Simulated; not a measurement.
# Energy of Mg along a strain of the cell

System: Mg (2 atoms in the cell).
Method: DFT, PBEsol, all-electron PAW with datasets made for the crystal, scalar-relativistic, no spin polarisation.

The 6 runs differ only in the geometry, by a strain of the cell at fixed fractional positions. Against run 4, the strain is εxx = −0.01 η, εxy = η, εxz = η, εyy = −0.01 η, εyz = η and εzz = −0.01 η. The structure derives from an entry of the Crystallography Open Database.

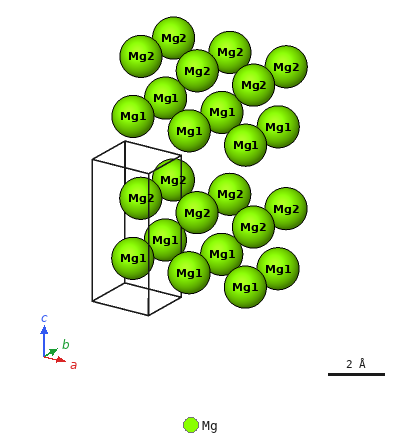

Figure 1. The structure of run 4 (spheres-only view of the cell of the calculation, repeated 3 × 2 × 2, seen slightly off an axis; atoms are numbered from 1 in the order of the input).

## Input of run 4
```yaml
crystal:
  lattice:
    - [3.2092715325, 0.0160463577, 0.0160463577]
    - [-1.5907392128, 2.771287496, 0.0058733745]
    - [0.02605165, 0.02605165, 5.21033]
  atoms:
    - { symbol: Mg, position: [0.3333333333, 0.6666666667, 0.25] }
    - { symbol: Mg, position: [0.6666666667, 0.3333333333, 0.75] }
kpoints:
  mp_grid: { grid: [12, 12, 7] }
scf:
  occupations: { method: fermi_dirac, width: 0.08 }
hamiltonian:
  xc: pbesol
  pseudopotentials: { kind: all_electron, datasets: crystal }
output:
  forces: true
  stress: true
  eigenvalues: true
  efg: { contact_densities: true }
```

Command:
```bash
dft run input.yaml --threads 1 --pin off --max-ram 3072MiB --backend cpu --events-out ev --progress --plain --runs-dir out
```

Run 5 differs from it as follows:
```diff
-    - [3.2092715325, 0.0160463577, 0.0160463577]
-    - [-1.5907392128, 2.771287496, 0.0058733745]
-    - [0.02605165, 0.02605165, 5.21033]
+    - [3.2092715325, 0.0320927153, 0.0320927153]
+    - [-1.5768426594, 2.7632643171, 0.0117467491]
+    - [0.0521033, 0.0521033, 5.21033]
```

## Results, with one run withheld

| run | strain parameter η (%) | free energy per atom, from the lowest run given (meV) | pressure (GPa) |
| --- | --- | --- | --- |
| 1 | −1.9901 | 3.00 | −1.04 |
| 2 | −1.4926 | 1.12 | −1.09 |
| 3 | −0.9951 | 0.01 | −1.13 |
| 4 | 0.0000 | 0.00 | −1.13 |
| 5 | 0.4975 | ? | ? |
| 6 | 0.9951 | 2.96 | −1.06 |

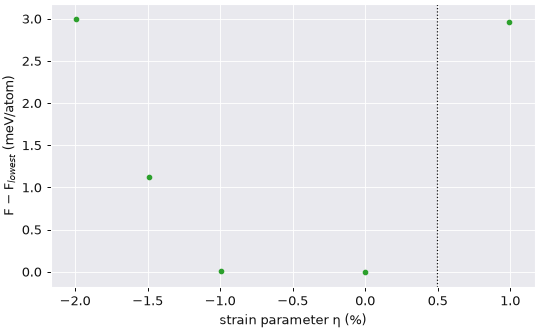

Figure 2. Free energy per atom of the runs given; the dotted line marks run 5.

Estimate the energy of run 5 from the others.

A cubic polynomial in the coordinate, fitted to the 5 runs given, misses them by at most 0.01 meV per atom. With x = η + 0.6965, it reads F = −0.30894 − 0.60012 x + 1.5057 x² − 0.0051479 x³ (meV per atom). At run 5 it gives 1.11 meV per atom, and the run itself gives 1.05. The fit has its minimum at η = −0.4970 %.

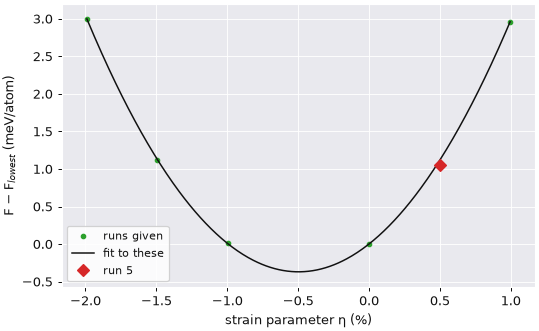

Figure 3. The fit and the withheld run.

## Output, shortened to warnings, some set-up lines, iterations and results (run 5)
```
Basis set: ecut = 100 eV, 103 PW (Γ), exchange–correlation on 24×24×36 points (8 copies of the dense FFT grid, shifted against one another)
Symmetry: 2 space group operations
k-points: 506 of 1008
Initial density: superposition of atomic densities (neutral atoms: chi_scale 0, normalization atom)
[...]
SCF iter   1: F=—  HF=-10879.314642 eV  |F-HF|=—  |Δ(HF+E_count)|=         —  Δρ=1.40e-2  dr2=1.12e-1  ethr=2.75e-3  ⟨swp⟩=3.4  Hψ=23342  notcnv=0
SCF iter   2: F=—  HF=-10879.293773 eV  |F-HF|=—  |Δ(HF+E_count)|=   2.09e-2  Δρ=3.42e-3  dr2=5.55e-3  ethr=1.38e-4  ⟨swp⟩=2.0  Hψ=9736  notcnv=0  defer=4
SCF iter   3: F=—  HF=-10879.293265 eV  |F-HF|=—  |Δ(HF+E_count)|=   5.08e-4  Δρ=8.09e-4  dr2=2.86e-4  ethr=1.38e-4  ⟨swp⟩=2.0  Hψ=4734  notcnv=0  defer=2
SCF iter   4: F=—  HF=-10879.293243 eV  |F-HF|=—  |Δ(HF+E_count)|=   2.16e-5  Δρ=6.00e-5  dr2=2.01e-6  ethr=7.15e-6  ⟨swp⟩=2.0  Hψ=9595  notcnv=0  defer=8
SCF iter   5: F=—  HF=-10879.293245 eV  |F-HF|=—  |Δ(HF+E_count)|=   1.97e-6  Δρ=1.57e-5  dr2=2.98e-7  ethr=5.02e-8  ⟨swp⟩=2.0  Hψ=4736  notcnv=0  defer=2
SCF iter   6: F=-10879.293245 eV  HF=-10879.293245 eV  |F-HF|=4.04e-8  |Δ(HF+E_count)|=   8.32e-8  Δρ=5.80e-6  dr2=4.27e-8  ethr=7.46e-9  ⟨swp⟩=2.0  Hψ=4743  notcnv=0  defer=2
SCF 1 converged in 6 iterations: F = -10879.293245 eV  dr2 = 4.27e-8
  Residual-converged pass: ⟨swp⟩=3.0  Hψ=5382  notcnv=0  max |occ|·‖R‖ = 5.3e-6 eV (tolerance 5.3e-6 eV)  dr2=4.45e-8  dr2_onsite=1.24e-8  max |Δocc| = 1.9e-9
SCF converged after 6 iterations
Free energy (F): -10879.293245 eV
Harris-Foulkes:  -10879.293245 eV  (|F-HF|=4.04e-8)
Internal energy: -10879.275509 eV  (E = F + TS)
E sigma→0 (E₀):  -10879.284377 eV
Entropy (-TS):   -0.017737 eV (-8.868 meV/atom)
Past the cutoff: the bands carry plane waves up to 1.75 times it, of which those up to 1.5 times it add -0.000144 eV an atom, each by itself; the spheres take 0.000108 eV an atom off the energy for waves past 1.75 times it
By the cutoff:   a pressure is off by up to 0.005 GPa (1.2 times the spheres' own share and the shells' term, over an atom's volume, and 0.004 GPa: a bound that held against runs at twice the plane waves)
Past the cutoffs: a stress includes 0.0005 GPa for waves and charges beyond them, in addition to the slope of what the spheres take
In the spheres:  the bands' charges fall short by 3.5e-7 e at most (sound up to 1e-3)
Fermi energy:    5.219352 eV
--- Per-component energies (eV) ---
  E_band       = 10.163506
  E_kinetic    = 18.234370
  E_local      = 11.488747  (includes V_loc(G=0)·N_el)
  E_nonlocal   = 8.661951
  E_hartree    = 0.212652
  E_xc         = -29.150952
  E_vxc        = -33.286170  (∫ρ·V_xc dr)
  E_paw        = -10879.928393  (= ΣΔE_a)
  E_vpaw       = -44.864817  (= ΣTr[D̂ρ^β])
  E_ewald      = -58.298004
  E_smearing   = -0.017737  (= −TS)
  E_closure    = 49.504119  (closes the sum)
  Σ components = -10879.293245   (vs F -10879.293245, Δ=0.00e0)
  The terms above E_closure are by the made datasets' own strengths, without shells solved beside the bands.
--- Forces (eV/Å), atoms counted from 1 ---
  atom   1  Mg    -0.01124246     0.00042044     0.00205249
  atom   2  Mg     0.01124246    -0.00042044    -0.00205249
  max |Σ_I F_I| component: 0.00e0 eV/Å
--- Stress (GPa, compression-positive) ---
       -0.892775      -0.318214      -0.366436
       -0.318214      -0.868103      -0.351795
       -0.366436      -0.351795      -1.534366
  P = ⅓ Tr σ = -1.0984 GPa (-10.984 kbar)
--- PAW observables at the nuclei: V_zz in 10²¹ V/m², potentials from the cell's mean, atoms counted from 1 ---
  atom   1  Mg V_zz =    +0.129134   η = 0.5070   by run symmetry: allowed
            electrostatic potential = -1097.193542 V   contact ρ = 7770.504102 e/Å³
  atom   2  Mg V_zz =    +0.129134   η = 0.5070   by run symmetry: allowed
            electrostatic potential = -1097.193542 V   contact ρ = 7770.504102 e/Å³
```

Cost: 6 timed runs behind this (inputs of 2 atoms) took 7.5 to 12 s of wall time each (median 7.6 s), on one thread of Intel Xeon Platinum 8488C (Sapphire Rapids). The hosts were shared, so the times are rough. The program was a development build.
